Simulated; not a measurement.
## Te2Mo (P6_3/mmc): from the cell to its phonons

Wanted: phonon frequencies of Te2Mo (P6_3/mmc) and what follows from them.

Calculated with an electronic-structure code; DFT PBE, scalar-relativistic, plane waves, PAW; PAW set soft_1.

**What experiment says.**

For MoTe2, 2H (bulk crystal, literature), “MBE growth of 2H-MoTe2 and 1T'-MoTe2 on 3D substrates” (2017, arxiv:1705.00651) quotes earlier work: lattice constant a 3.52085 Å [literature value quoted for comparison]; lattice constant c 13.9664 Å [literature value quoted for comparison].

For MoTe2, 2H (alpha) (um-thick flakes cleaved in ultrahigh vacuum, 77 K), “Surface transport and band gap structure of exfoliated 2H-MoTe2 crystals” (2014, arxiv:1407.1219) gives, by scanning tunneling spectroscopy: band gap (smallest (indirect) quasiparticle gap from STS band onsets) 0.96 ± 0.02 eV [Surface tunneling gap from averaged dI/dV curve, with band onsets linearly extrapolated …].

Report form: the programs' logs are mostly left out.

In doubt: the program warns that the response may not be converged on this k-mesh (step 5), which bears on the force constants and all frequencies.

### 1. The starting structure

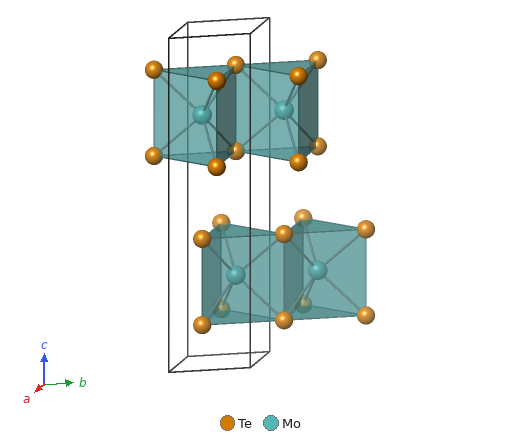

The cell as given, slightly off an axis (tellurium orange, molybdenum teal). 1×2×1 cells are drawn. Some periodic images of atoms are drawn too.

Coordinates:

```cif
data_structure
_symmetry_space_group_name_H-M 'P6_3/mmc'
_symmetry_Int_Tables_number 194
_cell_length_a 3.5182
_cell_length_b 3.5182
_cell_length_c 13.9736
_cell_angle_alpha 90.000
_cell_angle_beta 90.000
_cell_angle_gamma 120.000
_cell_volume 149.79
loop_
_atom_site_label
_atom_site_type_symbol
_atom_site_symmetry_multiplicity
_atom_site_Wyckoff_symbol
_atom_site_fract_x
_atom_site_fract_y
_atom_site_fract_z
_atom_site_occupancy
Te1 Te 4 f 0.33333 0.66667 0.62100 1
Mo1 Mo 2 c 0.33333 0.66667 0.25000 1
```

### 2. Relaxation

Harmonic phonons are second derivatives at a point where the forces vanish, and they are wanted at zero stress, so atoms and cell are relaxed first.

Input file input.yaml:

```yaml
crystal:
  lattice:
    - [3.5182, 0.0, 0.0]
    - [-1.7591, 3.0468505756, 0.0]
    - [0.0, 0.0, 13.9736]
  atoms:
    - { symbol: Te, position: [0.3333333333, 0.6666666667, 0.621] }
    - { symbol: Te, position: [0.6666666667, 0.3333333333, 0.121] }
    - { symbol: Te, position: [0.3333333333, 0.6666666667, 0.879] }
    - { symbol: Te, position: [0.6666666667, 0.3333333333, 0.379] }
    - { symbol: Mo, position: [0.3333333333, 0.6666666667, 0.25] }
    - { symbol: Mo, position: [0.6666666667, 0.3333333333, 0.75] }
kpoints:
  mp_grid: { grid: [9, 9, 2] }
hamiltonian:
  xc: pbe
  pseudopotentials: { kind: paw, paw: { folder: soft_1 } }
scf:
  occupations: { method: gaussian, width: 0.02 }
output:
  forces: true
  stress: true
  eigenvalues: true
relax:
  adjacent_minimum: "off"
  f_tol: 0.005
  max_steps: 80
  cell: { stress_tol: 0.05 }
```

Run with:

```sh
$ dft run input.yaml --threads 4 --pin off --max-ram 8192MiB --backend cpu --events-out ev --progress --plain --runs-dir out
```

Wall time 92 s (4 threads of Intel Xeon at 2.50GHz (Skylake/Cascade Lake), shared host); peak memory 0.63 GiB; 3.9 min of CPU time.

The steps of the relaxation:

| step | energy less that of the first step (eV) | largest force component (eV/Å) | pressure (GPa) | volume (Å³) |
| --- | --- | --- | --- | --- |
| 1 | 0.0000 | 0.1737 | 2.93 | 149.79 |
| 2 | 0.0125 | 0.1610 | -2.66 | 169.05 |
| 3 | -0.0621 | 0.0648 | 0.24 | 156.79 |
| 4 | -0.0774 | 0.0048 | 0.15 | 160.51 |
| 5 | -0.0824 | 0.0750 | -0.09 | 162.67 |
| 6 | -0.0858 | 0.0074 | 0.04 | 166.25 |
| 7 | -0.0858 | 0.0008 | 0.00 | 167.07 |
| 8 | -0.0858 | 0.0002 | 0.00 | 167.39 |
| 9 | -0.0890 | 0.0003 | 0.00 | 167.39 |

The log counts 1 steps on a newly chosen plane-wave basis, not all of them marked here; energy and pressure can jump at such steps. Relaxation step 2 was tried and not accepted.

Forces are held to the 24 operations that the run works with; a distortion that breaks them can't arise in this run.

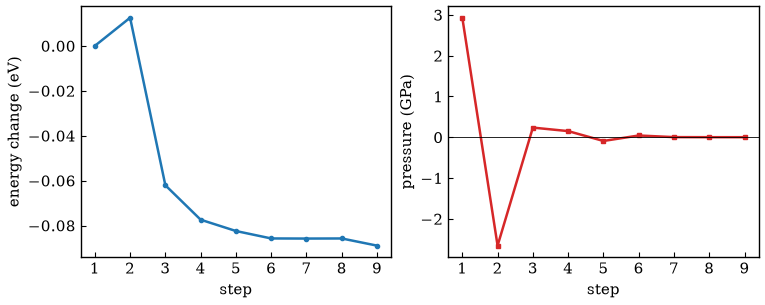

Energy and pressure along the relaxation.

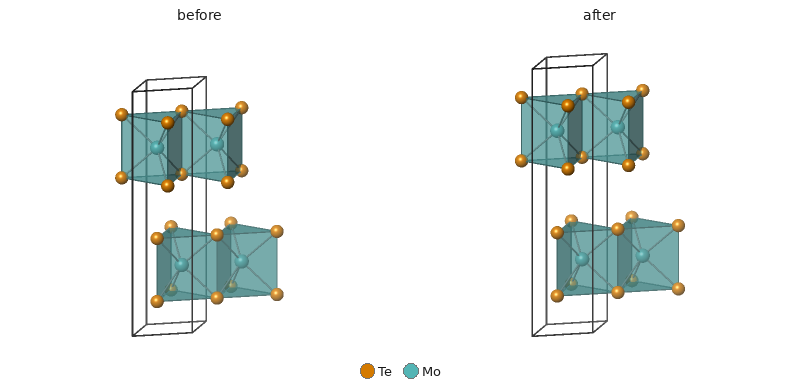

Before and after, at one scale.

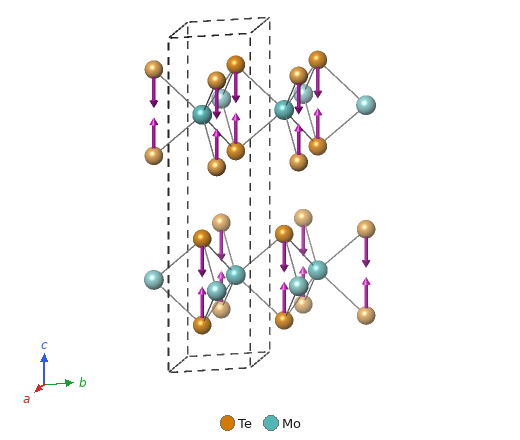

Displacements in the relaxation, exaggerated, measured against the changing cell; the longest in the cell stands for 0.16 Å. 1×2×1 cells are drawn. Some periodic images of atoms are drawn too.

| conventional cell, symmetrised | before | after | change |
| --- | --- | --- | --- |
| a (Å) | 3.518 | 3.557 | +1.1 % |
| b (Å) | 3.518 | 3.557 | +1.1 % |
| c (Å) | 13.974 | 15.277 | +9.3 % |
| volume (Å³/atom) | 24.96 | 27.90 | +11.8 % |

The atoms that moved most (Å, as changes of fractional coordinates times the final cell):

| atom | dx | dy | dz | length |
| --- | --- | --- | --- | --- |
| Te2 | 0.000 | 0.000 | 0.163 | 0.163 |
| Te1 | 0.000 | 0.000 | 0.163 | 0.163 |
| Te4 | 0.000 | 0.000 | -0.163 | 0.163 |
| Te3 | 0.000 | 0.000 | -0.163 | 0.163 |

The relaxed structure:

```cif
data_structure
_symmetry_space_group_name_H-M 'P 1'
_symmetry_Int_Tables_number 1
_cell_length_a 3.5570
_cell_length_b 3.5570
_cell_length_c 15.2774
_cell_angle_alpha 90.000
_cell_angle_beta 90.000
_cell_angle_gamma 120.000
_cell_volume 167.39
loop_
_atom_site_label
_atom_site_type_symbol
_atom_site_fract_x
_atom_site_fract_y
_atom_site_fract_z
_atom_site_occupancy
Te1 Te 0.33333 0.66667 0.63166 1
Te2 Te 0.66667 0.33333 0.13166 1
Te3 Te 0.33333 0.66667 0.86834 1
Te4 Te 0.66667 0.33333 0.36834 1
Mo5 Mo 0.33333 0.66667 0.25000 1
Mo6 Mo 0.66667 0.33333 0.75000 1
```

This step gave:

| Quantity | Value |
| --- | --- |
| pressure | 0.001245 GPa |
| gap on the k-mesh | 1.030 eV |
| volume per atom | 27.90 Å³ |
| direct gap on mesh | 1.030 eV |

In this step the volume went from 24.96 to 27.90 Å³/atom.

### 3. Relaxation

The relaxation is repeated from its end on the same settings, as a check that it has come to rest.

input.yaml, the sections that differ from step 2:

```yaml
crystal:
  lattice:
    - [3.5569774276, 0.0, 0.0]
    - [-1.7784887138, 3.080432813, 0.0]
    - [0.0, 0.0, 15.2773966278]
  atoms:
    - { symbol: Te, position: [0.3333333333, 0.6666666667, 0.6316580368] }
    - { symbol: Te, position: [0.6666666667, 0.3333333333, 0.1316580368] }
    - { symbol: Te, position: [0.3333333333, 0.6666666667, 0.8683419632] }
    - { symbol: Te, position: [0.6666666667, 0.3333333333, 0.3683419632] }
    - { symbol: Mo, position: [0.3333333333, 0.6666666667, 0.25] }
    - { symbol: Mo, position: [0.6666666667, 0.3333333333, 0.75] }
output:
  forces: true
  stress: true
  eigenvalues: true
  write_density: true
  write_potential: true
  elf: true
  volumetric_format: npy
# kpoints, hamiltonian, scf, relax: as in step 2
```

Wall time 22 s (4 threads); peak memory 0.64 GiB; 60 s of CPU time.

Little changed from the start: no atom moved by 0.005 Å and no cell edge by 0.1 %.

This step gave:

```yaml
pressure: 0.001249 GPa
```

In this step the volume went from 27.90 to 27.90 Å³/atom.

### 4. Tight relaxation

Phonons need a cell at rest on their own settings, so the relaxation is repeated with tight tolerances on forces and stress on the k mesh and occupations of the first response run.

input.yaml: that of step 3 with these lines changed.

```diff
@@ -18,3 +18,3 @@
 scf:
-  occupations: { method: gaussian, width: 0.02 }
+  occupations: { method: fixed }
 output:
@@ -23,10 +23,6 @@
   eigenvalues: true
-  write_density: true
-  write_potential: true
-  elf: true
-  volumetric_format: npy
 relax:
   adjacent_minimum: "off"
-  f_tol: 0.005
-  max_steps: 80
-  cell: { stress_tol: 0.05 }
+  f_tol: 0.001
+  max_steps: 60
+  cell: { stress_tol: 0.01 }
```

It took 57 s on 4 threads; peak memory 0.64 GiB; 2.6 min of CPU time.

Relaxation path:

| step | energy less that of the first step (eV) | largest force component (eV/Å) | pressure (GPa) | volume (Å³) |
| --- | --- | --- | --- | --- |
| 1 | 0.0000 | 0.0003 | 0.00 | 167.39 |
| 2 | 0.0000 | 0.0004 | 0.01 | 167.45 |
| 3 | 0.0001 | 0.0028 | 0.01 | 167.96 |
| 4 | 0.0001 | 0.0175 | -0.07 | 168.05 |
| 5 | 0.0001 | 0.0000 | 0.00 | 168.01 |
| 6 | -0.0001 | 0.0001 | 0.00 | 168.01 |

The log counts 1 steps on a newly chosen plane-wave basis, not all of them marked here; energy and pressure can jump at such steps. Relaxation step 4 was tried and not accepted.

The run keeps the 24 symmetry operations that it works with, so distortions that break them were not tested.

| conventional cell, symmetrised | before | after | change |
| --- | --- | --- | --- |
| a (Å) | 3.557 | 3.557 | -0.0 % |
| b (Å) | 3.557 | 3.557 | -0.0 % |
| c (Å) | 15.277 | 15.336 | +0.4 % |
| volume (Å³/atom) | 27.90 | 28.00 | +0.4 % |

Final coordinates:

```xyz
6
Lattice="3.5566 0.0000 0.0000 -1.7783 3.0801 0.0000 0.0000 0.0000 15.3363" Properties=species:S:1:pos:R:3 pbc="T T T"
Te    0.0000    2.0534    9.6941
Te    1.7783    1.0267    2.0260
Te    0.0000    2.0534   13.3103
Te    1.7783    1.0267    5.6422
Mo    0.0000    2.0534    3.8341
Mo    1.7783    1.0267   11.5022
```

Numbers from this step:

```
pressure           : 1.55e-4 GPa
gap on the k-mesh  : 1.032 eV
volume per atom    : 28.00 Å³
direct gap on mesh : 1.032 eV
```

The largest force component left is 0.051 meV/Å and the pressure is 0.000 GPa, within the tolerances set. The cell now holds 28.00 Å³/atom.

### 5. Zone-centre response

The zone centre comes first: it holds the modes that light can see, as far as symmetry allows. The response to a homogeneous field gives the Born charges and the dielectric tensor.

Input file input.yaml:

```yaml
crystal:
  lattice:
    - [3.5566440641, 0.0, 0.0]
    - [-1.7783220321, 3.0801441118, 0.0]
    - [0.0, 0.0, 15.3363111474]
  atoms:
    - { symbol: Te, position: [0.3333333333, 0.6666666667, 0.6321032567] }
    - { symbol: Te, position: [0.6666666667, 0.3333333333, 0.1321032567] }
    - { symbol: Te, position: [0.3333333333, 0.6666666667, 0.8678967433] }
    - { symbol: Te, position: [0.6666666667, 0.3333333333, 0.3678967433] }
    - { symbol: Mo, position: [0.3333333333, 0.6666666667, 0.25] }
    - { symbol: Mo, position: [0.6666666667, 0.3333333333, 0.75] }
kpoints:
  mp_grid: { grid: [9, 9, 2] }
hamiltonian:
  xc: pbe
  pseudopotentials: { kind: paw, paw: { folder: soft_1 } }
scf:
  occupations: { method: fixed }
output:
  eigenvalues: true
phonons:
  method: dfpt
  dielectric: true
  rigid_motions: translations
```

The job ended after 6.4 min (4 threads; peak memory 2.1 GiB).

Numbers from this step:

```yaml
sum_rule_residual_before_enforcement: 1.47e-4 eV/Å²
miss_of_the_charge_sum_rule: 0.01691 e
estimated_error_of_the_dielectric_tensor: 0.1133
estimated_error_of_the_born_charges: 0.02702 e
point_group: 6/mmm
highest_optical_mode_at_the_zone_centre_no_lo_to_term: 283.4 cm⁻¹
lowest_optical_zone_centre_mode: 10.66 cm⁻¹
mean_high_frequency_dielectric_constant: 14.33
largest_born_charge_third_of_the_trace: -2.454 e
mean_static_dielectric_constant: 15.45
top_of_the_zone_centre_spectrum_with_the_field: 283.4 cm⁻¹
```

Without the LO-TO term. Patterns of degenerate modes are one choice out of their space. The modes at Γ (shares of kinetic energy by element, %):

| mode | frequency (cm⁻¹) | symmetry | Te % | Mo % |
| --- | --- | --- | --- | --- |
| 1 | 0.0 | acoustic | 73 | 27 |
| 2 | 0.0 | acoustic | 73 | 27 |
| 3 | 0.0 | acoustic | 73 | 27 |
| 4 | 10.7 | E2g | 73 | 27 |
| 5 | 10.7 | E2g | 73 | 27 |
| 6 | 11.0 | B1g | 73 | 27 |
| 7 | 113.9 | E2u | 100 | 0 |
| 8 | 113.9 | E2u | 100 | 0 |
| 9 | 114.2 | E1g | 100 | 0 |
| 10 | 114.2 | E1g | 100 | 0 |
| 11 | 167.7 | B2u | 100 | 0 |
| 12 | 167.8 | A1g | 100 | 0 |
| 13 | 229.1 | E1u | 27 | 73 |
| 14 | 229.1 | E1u | 27 | 73 |
| 15 | 229.2 | E2g | 27 | 73 |
| 16 | 229.2 | E2g | 27 | 73 |
| 17 | 281.1 | A2u | 27 | 73 |
| 18 | 283.4 | B1g | 27 | 73 |

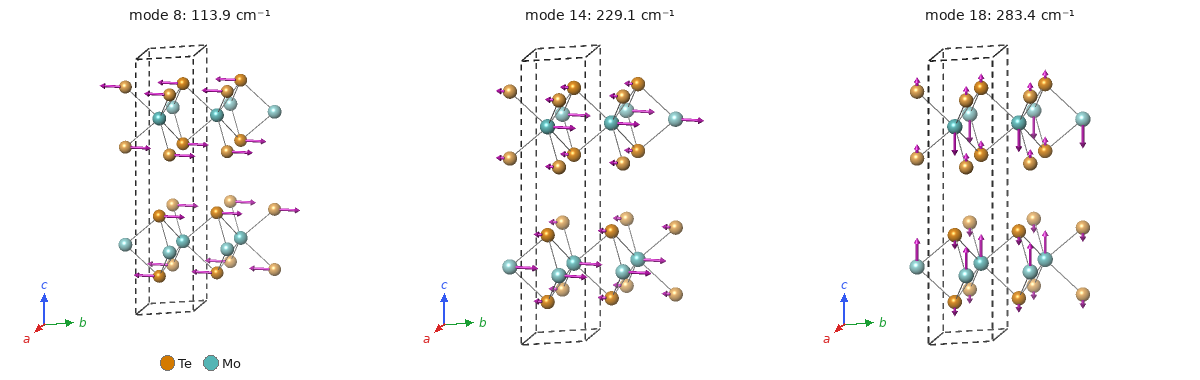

Displacement patterns of modes 8, 14 and 18 at Γ; arrows are exaggerated. 1×2×1 cells are drawn. Some periodic images of atoms are drawn too.

Optical modes at the zone centre, without and with the macroscopic field of the longitudinal modes; each column is sorted by frequency, so a row need not hold one and the same mode. Modes with and without the field, by row:

| rank among optical modes | no field (cm⁻¹) | q along (1, 0, 0) (cm⁻¹) | q along (0, 0, 1) (cm⁻¹) |
| --- | --- | --- | --- |
| 1 | 10.7 | 10.7 | 10.7 |
| 2 | 10.7 | 10.7 | 10.7 |
| 3 | 11 | 11 | 11 |
| 4 | 113.9 | 113.9 | 113.9 |
| 5 | 113.9 | 113.9 | 113.9 |
| 6 | 114.2 | 114.2 | 114.2 |
| 7 | 114.2 | 114.2 | 114.2 |
| 8 | 167.7 | 167.7 | 167.7 |
| 9 | 167.8 | 167.8 | 167.8 |
| 10 | 229.1 | 229.1 | 229.1 |
| 11 | 229.1 | 229.2 | 229.1 |
| 12 | 229.2 | 229.2 | 229.2 |
| 13 | 229.2 | 239.1 | 229.2 |
| 14 | 281.1 | 281.1 | 283.4 |
| 15 | 283.4 | 283.4 | 283.4 |

Born charge (rows field, columns displacement) (e), principal values of the symmetric part by kind of site:

| atom | atoms with these values | low | middle | high | mean |
| --- | --- | --- | --- | --- | --- |
| Te1 | 4 | 0.49 | 1.59 | 1.59 | 1.23 |
| Mo5 | 2 | -3.19 | -3.19 | -0.99 | -2.45 |

In full for Te1:

```
1.59 0.00 0.00
0.00 1.59 0.00
0.00 0.00 0.49
```

High-frequency dielectric tensor:

```
18.32  0.00  0.00
 0.00 18.32  0.00
 0.00  0.00  6.35
```

Static dielectric tensor (ions relaxed, fixed cell):

```
19.94  0.00  0.00
 0.00 19.94  0.00
 0.00  0.00  6.46
```

Transverse modes. Lines of the infrared spectrum (strongest = 100):

| position (cm⁻¹) | lines merged | relative intensity |
| --- | --- | --- |
| 11 | 2 | 0.0 |
| 114 | 2 | 0.0 |
| 168 | 2 | 0.0 |
| 229 | 2 | 100 |
| 281 | 1 | 4.8 |
| 283 | 1 | 0.0 |

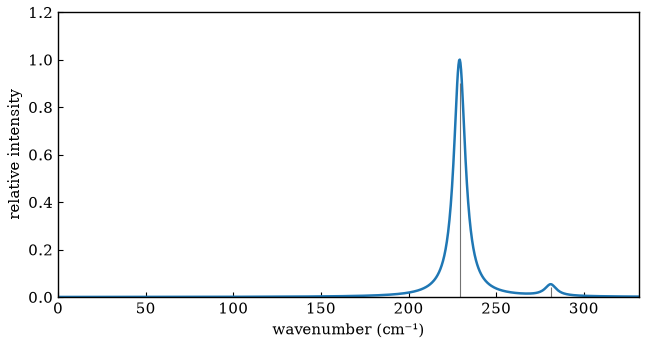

The infrared spectrum, broadened with Lorentzians of width 8 cm⁻¹; bars mark the lines.

Before it was imposed, the acoustic sum rule was missed by 1.5e-4 eV/Å² and the charge sum rule by 0.017 e. Small misses are needed for a sound result but don't prove that mesh and cutoff are converged. The lowest optical mode is real, 10.7 cm⁻¹.

The log warns of the k mesh: “the force constants stand on the 9×9×2 k-mesh, whose period is 13.36 times the interband length at k = (0.3333, 0.3333, 0.0000), direct gap 1.032 eV, under 14: take them and everything formed from them as unconverged”.

[end of part 1 of 2]

[Logs are printed without paths, hosts, clocks, repeated set-up lines and the standing remarks that a program may print on its own settings, such as how far it seeks lower states.]

[Hosts, paths, dates, database ids (printed as entryN), source tags and the programs' standing remarks are cut or masked in the printed files.]
